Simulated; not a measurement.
**Run report: LaGe3Ir, single-point calculation**

The run: single-point calculation of LaGe3Ir (I4mm, 5 atoms in the cell). Method and program: DFT PBE, spin-orbit coupling, plane waves, PAW; levels and slopes on a dense k mesh at the converged density.

The structure derives from a Materials Project entry. Figures and captions count atoms from 1; the log counts them from 0 in places.

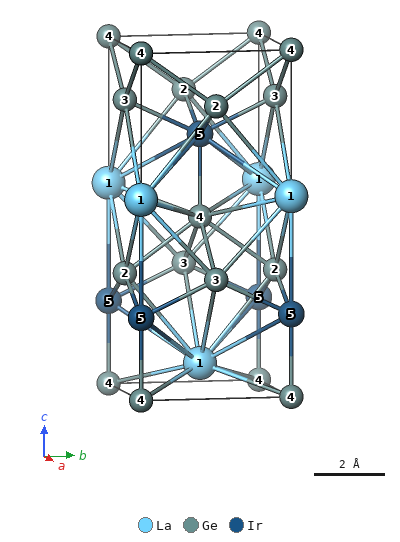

Figure 1. The input geometry (ball-and-stick view of the cell 2 times as large as that of the calculation, set on its symmetry axes, seen slightly off an axis; atoms are numbered from 1 in the order of the input).

### Summary

```csv
quantity,value
outcome,converged
space group (tolerance 0.01 Å),I4mm (107)
electrons treated,70
free energy,−31111.4047 eV
Fermi energy,14.123 eV
net moment of the cell,0.00 μB
integrated absolute moment,0.00 μB
pressure,2.16 GPa
largest force (length of the vector),0.103 eV/Å
hardware,"2 threads of Arm Neoverse N1, 98 GiB of memory available, shared host"
wall time,72 min (CPU time 2.4 h)
peak memory,4.3 GiB
```

### Input
```yaml
crystal:
  lattice:
    - [-2.2236166581, 2.2236166581, 5.0517630417]
    - [2.2236166581, -2.2236166581, 5.0517630417]
    - [2.2236166581, 2.2236166581, -5.0517630417]
  atoms:
    - { symbol: La, position: [0.57852601, 0.57852601, 0.0] }
    - { symbol: Ge, position: [0.34262793, 0.84262793, 0.5] }
    - { symbol: Ge, position: [0.84262793, 0.34262793, 0.5] }
    - { symbol: Ge, position: [0.00048547, 0.00048547, 0.0] }
    - { symbol: Ir, position: [0.23877015, 0.23877015, 0.0] }
basis:
  ecutwfc: 420
kpoints:
  mp_grid: { grid: [12, 12, 12] }
hamiltonian:
  xc: pbe
scf:
  occupations: { method: gaussian, width: 0.05 }
output:
  forces: true
  eigenvalues: true
  eigenstates:
    nscf_kmesh: { grid: [26, 26, 26] }
    top_band: c12
    de_dk: true
    localisation: true
  stress: true
checkpoint:
  write: ck
  compress: false
  write_wavefunctions: false
  write_every: 100000
magnetization:
  noncollinear: true
  spin_orbit: true
```

Launch command:
```bash
dft run input.yaml --threads 2 --pin off --max-ram 5120MiB --backend cpu --events-out ev --progress --plain --runs-dir out
```

### The program's output
```
Engine: dft, aarch64-unknown-linux-gnu
Pseudopotentials: kind: paw_fr
Pseudopotential: La, paw_fr, valence charge 11, recommended cutoff 420 eV (normal), La.paw#standard-fr
Pseudopotential: Ge, paw_fr, valence charge 14, recommended cutoff 420 eV (normal), Ge.paw#standard-fr
Pseudopotential: Ir, paw_fr, valence charge 17, recommended cutoff 420 eV (normal), Ir.paw#standard-fr
Functional definition: PBE
  parameter kappa = 0.804
  parameter beta = 0.06672455060314922
  exchange = pbe_x(kappa = kappa, mu = beta*pi^2/3)
  correlation = pbe_c(beta = beta)
non-collinear run that drives no moment, with spin-orbit: no starting moment large enough to seed its density (crystal.atoms[].spin), no starting occupations that ask for one, no magnetisation constraint and no magnetic field, so the semilocal B_xc is pinned to zero
Crystal: 5 atoms, lattice volume = 99.913 Å³
Basis set: ecut = 420 eV, 1977 PW (Γ), exchange–correlation on 80×80×80 points (8 copies of the dense FFT grid, shifted against one another)
Bands: 84, of which v1, the nominal top of the filled ones, is band 70 counted from 1 (69 counted from 0)
Symmetry: 8 space group operations + 8 with time reversal
Magnetic group: BNS 107.228 (UNI 888), of the structure as read, at distance tolerance 4.6e-5 Å
k-points: 163 of 1728 (time reversal used)
Projection manifold: j_resolved (fully-relativistic pseudo-atomic orbitals)
Non-local potential: La, projectors of the file, l = 0: 3, l = 1: 4, l = 2: 4, l = 3: 6
Non-local potential: Ge, projectors of the file, l = 0: 2, l = 1: 4, l = 2: 6, l = 3: 2
Non-local potential: Ir, projectors of the file, l = 0: 3, l = 1: 4, l = 2: 4, l = 3: 2
PAW form: soft (Blöchl's): semilocal exchange-correlation on the pseudo side does not see the compensation charge
PAW one-centre angular grid: La, 590 points (default); XC on 64 Gauss nodes
PAW one-centre angular grid: Ge, 590 points (default); XC on 64 Gauss nodes
PAW one-centre angular grid: Ir, 590 points (default); XC on 64 Gauss nodes
Initial density: superposition of atomic densities (chi_scale 0.1, normalization cell, long waves kept (reshape's long-wave potential 0.00 eV rms))
Initial wavefunctions: pseudopotential atomic-orbital guess
Functional: x = pbe(κ = 0.804, μ = 0.2195149727645171), c = pbe(β = 0.06672455060314922)
SCF iter   1: F=—  HF=-31113.099615 eV  |F-HF|=—  |Δ(HF+E_count)|=         —  Δρ=7.64e-2  dr2=1.37e1  dr2_m=0.00e0 (ungated)  ethr=3.10e-3  |M|=0.00e0 ∫|m|=0.00e0 μB  |m|>n=0.0e0 m-floor=0.0e0 τ_xc=0.0e0  β_m=0.30  ⟨swp⟩=5.1  Hψ=55536  notcnv=0
preconditioner: auto → Kerker (q_TF=auto, 2.571 Å⁻¹)  [metal: Δε(μ)=0.006 eV  Ē_g=15.373 eV  σ=0.050 eV  W_gap=0.07  n_scr=32 (ndim 8)  ℏωp=28.8 eV  f_vac=0.000  D(μ)=2.98/eV (n_scr^D=14)]
spin=Noncollinear: Kerker preconditioning applied to the charge; magnetization (m_x, m_y, m_z) channels mix plain (no charge-response kernel on spin).
SCF iter   2: F=—  HF=-31111.799200 eV  |F-HF|=—  |Δ(HF+E_count)|=    1.30e0  Δρ=2.93e-2  dr2=1.59e0  dr2_m=0.00e0 (ungated)  ethr=3.10e-3  |M|=0.00e0 ∫|m|=0.00e0 μB  |m|>n=0.0e0 m-floor=0.0e0 τ_xc=0.0e0  β_m=0.33  ⟨swp⟩=4.3  Hψ=23516  notcnv=0  defer=1033
SCF iter   3: F=—  HF=-31111.601420 eV  |F-HF|=—  |Δ(HF+E_count)|=   1.98e-1  Δρ=1.98e-2  dr2=7.60e-1  dr2_m=0.00e0 (ungated)  ethr=2.28e-3  |M|=0.00e0 ∫|m|=0.00e0 μB  |m|>n=0.0e0 m-floor=0.0e0 τ_xc=0.0e0  β_m=0.60  ⟨swp⟩=3.1  Hψ=14838  notcnv=0  defer=1039
SCF iter   4: F=—  HF=-31111.411238 eV  |F-HF|=—  |Δ(HF+E_count)|=   1.90e-1  Δρ=3.54e-3  dr2=2.50e-2  dr2_m=0.00e0 (ungated)  ethr=1.09e-3  |M|=0.00e0 ∫|m|=0.00e0 μB  |m|>n=0.0e0 m-floor=0.0e0 τ_xc=0.0e0  β_m=0.61  ⟨swp⟩=4.3  Hψ=20408  notcnv=0  defer=1064
SCF iter   5: F=—  HF=-31111.405492 eV  |F-HF|=—  |Δ(HF+E_count)|=   5.75e-3  Δρ=1.73e-3  dr2=4.85e-3  dr2_m=0.00e0 (ungated)  ethr=3.58e-5  |M|=0.00e0 ∫|m|=0.00e0 μB  |m|>n=0.0e0 m-floor=0.0e0 τ_xc=0.0e0  β_m=0.80  ⟨swp⟩=2.3  Hψ=23418  notcnv=0  defer=1319
SCF iter   6: F=—  HF=-31111.404939 eV  |F-HF|=—  |Δ(HF+E_count)|=   5.53e-4  Δρ=6.09e-4  dr2=7.56e-4  dr2_m=0.00e0 (ungated)  ethr=6.92e-6  |M|=0.00e0 ∫|m|=0.00e0 μB  |m|>n=0.0e0 m-floor=0.0e0 τ_xc=0.0e0  β_m=0.72  ⟨swp⟩=2.5  Hψ=24535  notcnv=0  defer=1322
SCF iter   7: F=—  HF=-31111.404664 eV  |F-HF|=—  |Δ(HF+E_count)|=   2.75e-4  Δρ=3.78e-4  dr2=2.02e-4  dr2_m=0.00e0 (ungated)  ethr=1.08e-6  |M|=0.00e0 ∫|m|=0.00e0 μB  |m|>n=0.0e0 m-floor=0.0e0 τ_xc=0.0e0  β_m=0.81  ⟨swp⟩=2.0  Hψ=22416  notcnv=0  defer=1316
SCF iter   8: F=—  HF=-31111.404616 eV  |F-HF|=—  |Δ(HF+E_count)|=   4.77e-5  Δρ=1.11e-4  dr2=1.42e-5  dr2_m=0.00e0 (ungated)  ethr=2.89e-7  |M|=0.00e0 ∫|m|=0.00e0 μB  |m|>n=0.0e0 m-floor=0.0e0 τ_xc=0.0e0  β_m=0.91  ⟨swp⟩=2.0  Hψ=22933  notcnv=0  defer=1316
SCF iter   9: F=—  HF=-31111.404615 eV  |F-HF|=—  |Δ(HF+E_count)|=   1.57e-6  Δρ=2.66e-5  dr2=8.27e-7  dr2_m=0.00e0 (ungated)  ethr=2.04e-8  |M|=0.00e0 ∫|m|=0.00e0 μB  |m|>n=0.0e0 m-floor=0.0e0 τ_xc=0.0e0  β_m=0.95  ⟨swp⟩=2.0  Hψ=23086  notcnv=0  defer=1316
SCF iter  10: F=—  HF=-31111.404716 eV  |F-HF|=—  |Δ(HF+E_count)|=   1.02e-4  Δρ=1.43e-5  dr2=2.02e-7  dr2_m=0.00e0 (ungated)  ethr=1.18e-9  |M|=0.00e0 ∫|m|=0.00e0 μB  |m|>n=0.0e0 m-floor=0.0e0 τ_xc=0.0e0  β_m=0.75  ⟨swp⟩=2.0  Hψ=24063  notcnv=0  defer=1316
SCF iter  11: F=—  HF=-31111.404716 eV  |F-HF|=—  |Δ(HF+E_count)|=   2.23e-7  Δρ=6.25e-6  dr2=5.29e-8  dr2_m=0.00e0 (ungated)  ethr=2.89e-10  |M|=0.00e0 ∫|m|=0.00e0 μB  |m|>n=0.0e0 m-floor=0.0e0 τ_xc=0.0e0  β_m=0.82  ⟨swp⟩=3.0  Hψ=26301  notcnv=0  defer=1316
SCF iter  12: F=—  HF=-31111.404716 eV  |F-HF|=—  |Δ(HF+E_count)|=   9.78e-9  Δρ=2.27e-6  dr2=6.96e-9  dr2_m=0.00e0 (ungated)  ethr=7.56e-11  |M|=0.00e0 ∫|m|=0.00e0 μB  |m|>n=0.0e0 m-floor=0.0e0 τ_xc=0.0e0  β_m=0.91  ⟨swp⟩=2.0  Hψ=21528  notcnv=0  defer=1316
SCF iter  13: F=—  HF=-31111.404716 eV  |F-HF|=—  |Δ(HF+E_count)|=   1.15e-9  Δρ=7.39e-7  dr2=7.99e-10  dr2_m=0.00e0 (ungated)  ethr=9.94e-12  |M|=0.00e0 ∫|m|=0.00e0 μB  |m|>n=0.0e0 m-floor=0.0e0 τ_xc=0.0e0  β_m=0.95  ⟨swp⟩=2.4  Hψ=22799  notcnv=0  defer=1316
SCF iter  14: F=—  HF=-31111.404716 eV  |F-HF|=—  |Δ(HF+E_count)|=  5.09e-11  Δρ=2.15e-7  dr2=6.67e-11  dr2_m=0.00e0 (ungated)  ethr=1.14e-12  |M|=0.00e0 ∫|m|=0.00e0 μB  |m|>n=0.0e0 m-floor=0.0e0 τ_xc=0.0e0  β_m=0.98  ⟨swp⟩=2.0  Hψ=18596  notcnv=0  defer=1316
SCF iter  15: F=-31111.404716 eV  HF=-31111.404716 eV  |F-HF|=1.09e-11  |Δ(HF+E_count)|=  3.64e-12  Δρ=7.06e-8  dr2=7.47e-12  dr2_m=0.00e0 (ungated)  ethr=1.00e-12  |M|=0.00e0 ∫|m|=0.00e0 μB  |m|>n=0.0e0 m-floor=0.0e0 τ_xc=0.0e0  ⟨swp⟩=14.4  Hψ=84770  notcnv=0
SCF 1 converged in 15 iterations: F = -31111.404716 eV  dr2 = 7.47e-12
  greatest PAW one-centre occupation: 1.000 electrons in one spin orbital (limit 2), on the Ir atom at site 4 (counted from 0), in its partial waves of l = 0
```

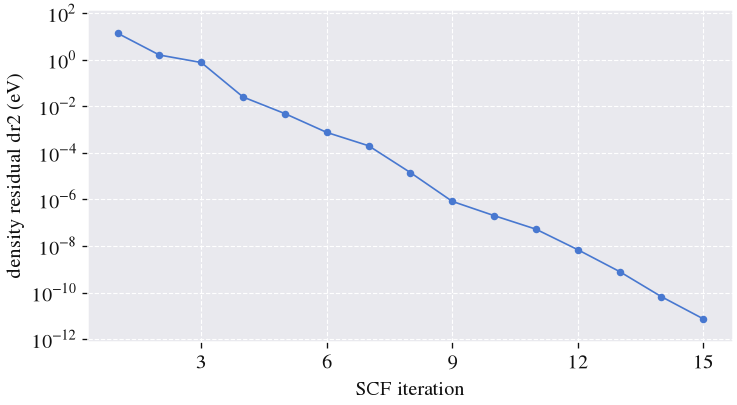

Figure 2. Convergence of the self-consistent field: density residual dr2 against the SCF iteration. The residual falls at every step.

```
NSCF: frozen V_eff on 1330 k-points
SCF converged after 15 iterations
Magnetization: |M| = 0.0000 μB,  M = (+0.0000, +0.0000, +0.0000) μB
Absolute magnetization: 0.0000 μB (∫|m|)
  site 0: m = (+0.0000, +0.0000, +0.0000) μB, |m| = 0.0000 μB  (R = 1.34 Å)
  site 1: m = (+0.0000, +0.0000, +0.0000) μB, |m| = 0.0000 μB  (R = 1.01 Å)
  site 2: m = (+0.0000, +0.0000, +0.0000) μB, |m| = 0.0000 μB  (R = 1.01 Å)
  site 3: m = (+0.0000, +0.0000, +0.0000) μB, |m| = 0.0000 μB  (R = 0.99 Å)
  site 4: m = (+0.0000, +0.0000, +0.0000) μB, |m| = 0.0000 μB  (R = 0.99 Å)
Free energy (F): -31111.404716 eV
Harris-Foulkes:  -31111.404716 eV  (|F-HF|=1.09e-11)
Internal energy: -31111.403032 eV  (E = F + TS)
E sigma→0 (E₀):  -31111.403874 eV
Entropy (-TS):   -0.001684 eV (-0.337 meV/atom)
Fermi energy:    14.123113 eV
--- Per-component energies (eV) ---
  E_band       = -504.535988
  E_kinetic    = 1151.458759
  E_local      = -8989.761636  (includes V_loc(G=0)·N_el)
  E_nonlocal   = 1415.722334
  E_hartree    = 3896.650583
  E_xc         = -636.264723
  E_vxc        = -644.675936  (∫ρ·V_xc dr)
  E_paw        = -20730.441151  (= ΣΔE_a)
  E_vpaw       = -1230.581750  (= ΣTr[D̂ρ^β])
  E_aug_tail   = 0.001017  (compensation charges beyond the density's cutoff)
  E_ewald      = -7218.768215
  E_smearing   = -0.001684  (= −TS)
  E_closure    = 0.000000  (closes the sum)
  Σ components = -31111.404716   (vs F -31111.404716, Δ=0.00e0)
--- Forces (eV/Å), atoms counted from 1 ---
  atom   1  La     0.00000000    -0.00000000     0.04328952
  atom   2  Ge     0.00000000     0.00000000     0.06183721
  atom   3  Ge    -0.00000000     0.00000000     0.06183721
  atom   4  Ge    -0.00000000     0.00000000    -0.06369217
  atom   5  Ir    -0.00000000     0.00000000    -0.10327068
  max |Σ_I F_I| component: 1.10e-6 eV/Å
--- Stress (GPa, compression-positive) ---
        2.132531       0.000000      -0.000000
        0.000000       2.132531      -0.000000
       -0.000000      -0.000000       2.208421
  P = ⅓ Tr σ = 2.1578 GPa (21.578 kbar)
--- Band table (eV; the first three rows and the last of 163) ---
  k-point 0: bands = ["-77.7876", "-77.7876", "-44.7266", "-44.7266", "-31.2574", "-31.2574", "-31.2395", "-31.2395", "-18.6278", "-18.6278", "-10.8848", "-10.8848", "-10.8746", "-10.8746", "-10.8012", "-10.8012", "-10.7926", "-10.7926", "-10.6914", "-10.6914", "-10.6584", "-10.6584", "-10.3071", "-10.3071", "-10.3003", "-10.3003", "-10.2666", "-10.2666", "-10.2392", "-10.2392", "-10.2080", "-10.2080", "-10.1890", "-10.1890", "-10.1081", "-10.1081", "-10.0661", "-10.0661", "-10.0649", "-10.0649", "-4.0852", "-4.0852", "-1.7441", "-1.7441", "-1.6222", "-1.6222", "2.0179", "2.0179", "6.6373", "6.6373", "6.6453", "6.6453", "9.0902", "9.0902", "9.2945", "9.2945", "10.1130", "10.1130", "10.8271", "10.8271", "11.3754", "11.3754", "11.4050", "11.4050", "12.5577", "12.5577", "12.8400", "12.8400", "13.8705", "13.8705", "14.2412", "14.2412", "15.3918", "15.3918", "15.4759", "15.4759", "15.9458", "15.9458", "15.9552", "15.9552", "16.1089", "16.1089", "16.2614", "16.2614"]
  k-point 1: bands = ["-77.7876", "-77.7876", "-44.7266", "-44.7266", "-31.2576", "-31.2575", "-31.2397", "-31.2393", "-18.6264", "-18.6264", "-10.8844", "-10.8839", "-10.8751", "-10.8741", "-10.8019", "-10.8005", "-10.7932", "-10.7930", "-10.6917", "-10.6914", "-10.6595", "-10.6569", "-10.3077", "-10.3053", "-10.3014", "-10.2984", "-10.2684", "-10.2646", "-10.2416", "-10.2401", "-10.2078", "-10.2076", "-10.1921", "-10.1872", "-10.1089", "-10.1069", "-10.0668", "-10.0667", "-10.0657", "-10.0637", "-4.0966", "-4.0864", "-1.7632", "-1.7360", "-1.6457", "-1.6438", "2.1372", "2.1523", "6.4494", "6.4828", "6.6400", "6.6442", "8.9380", "8.9803", "9.2163", "9.3585", "10.3124", "10.3272", "10.9253", "11.0252", "11.2839", "11.2948", "11.4593", "11.5345", "12.5329", "12.7167", "12.8752", "13.0173", "13.2665", "13.3255", "13.9112", "13.9281", "15.5587", "15.5648", "15.6416", "15.6824", "15.9287", "15.9422", "15.9515", "15.9794", "16.0922", "16.1444", "16.2231", "16.2667"]
  k-point 2: bands = ["-77.7876", "-77.7876", "-44.7267", "-44.7266", "-31.2580", "-31.2579", "-31.2398", "-31.2392", "-18.6227", "-18.6227", "-10.8833", "-10.8821", "-10.8754", "-10.8735", "-10.8028", "-10.7999", "-10.7946", "-10.7939", "-10.6920", "-10.6915", "-10.6599", "-10.6554", "-10.3080", "-10.3028", "-10.3006", "-10.2961", "-10.2698", "-10.2626", "-10.2466", "-10.2439", "-10.2075", "-10.2065", "-10.1949", "-10.1874", "-10.1089", "-10.1055", "-10.0681", "-10.0680", "-10.0661", "-10.0632", "-4.1172", "-4.0993", "-1.7905", "-1.7379", "-1.7042", "-1.6919", "2.4881", "2.5097", "6.0501", "6.0901", "6.6002", "6.6167", "8.7151", "8.7291", "9.3502", "9.5390", "10.4770", "10.4831", "10.8078", "10.8634", "11.3031", "11.4504", "11.7276", "11.7838", "12.3501", "12.4163", "12.6807", "12.7326", "13.1980", "13.2256", "13.7351", "13.8094", "15.6283", "15.6400", "15.8316", "15.8837", "15.9191", "15.9286", "16.0043", "16.0277", "16.0824", "16.1392", "16.2018", "16.2630"]
  k-point 162: bands = ["-77.7876", "-77.7876", "-44.7266", "-44.7266", "-31.2574", "-31.2574", "-31.2396", "-31.2396", "-18.6262", "-18.6262", "-10.8848", "-10.8848", "-10.8745", "-10.8745", "-10.8009", "-10.8009", "-10.7928", "-10.7928", "-10.6916", "-10.6916", "-10.6582", "-10.6582", "-10.3071", "-10.3071", "-10.2990", "-10.2990", "-10.2669", "-10.2669", "-10.2404", "-10.2404", "-10.2072", "-10.2072", "-10.1894", "-10.1894", "-10.1079", "-10.1079", "-10.0660", "-10.0660", "-10.0643", "-10.0643", "-4.1165", "-4.1165", "-1.8750", "-1.8750", "-1.6307", "-1.6307", "2.8731", "2.8731", "5.3188", "5.3188", "6.4567", "6.4567", "9.3360", "9.3360", "9.7391", "9.7391", "9.8288", "9.8288", "11.1934", "11.1934", "11.5206", "11.5206", "11.8829", "11.8829", "12.0691", "12.0691", "13.8118", "13.8118", "14.9004", "14.9004", "15.0177", "15.0177", "15.1279", "15.1279", "15.4835", "15.4835", "15.9052", "15.9052", "16.0138", "16.0138", "16.1040", "16.1040", "16.1398", "16.1398"]
--- Fermi surface from the table of eigenstates, both spin states counted (twice the sheets' area in a run without spin) ---
  How far the three rows differ hints at the mesh's error and does not bound it.
  reading                E - E_F (eV)   area (Å⁻²)  resistivity times mean free path along x, y, z (Ω·m²), under one mean free path over the surface
  by tetrahedra                0.0025       13.038  2.6661e-15  2.6661e-15  1.8894e-15
  by the states' slopes        0.0042       13.297  2.6025e-15  2.6025e-15  1.8643e-15
  on every second point        0.0003       12.586  2.8036e-15  2.8036e-15  1.9166e-15
```

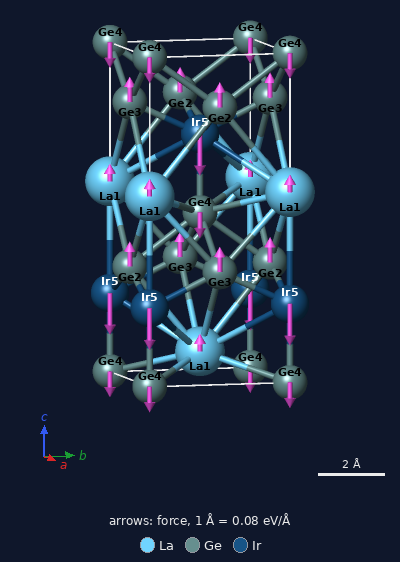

Figure 3. Forces on the atoms as pink arrows (ball-and-stick view of the cell 2 times as large as that of the calculation, set on its symmetry axes, seen slightly off an axis; atoms are numbered from 1 in the order of the input). The largest act on Ir5 (0.10 eV/Å); all 3 Ge atoms (0.06 eV/Å); La1 (0.04 eV/Å). The geometry is not a stationary point of this energy.
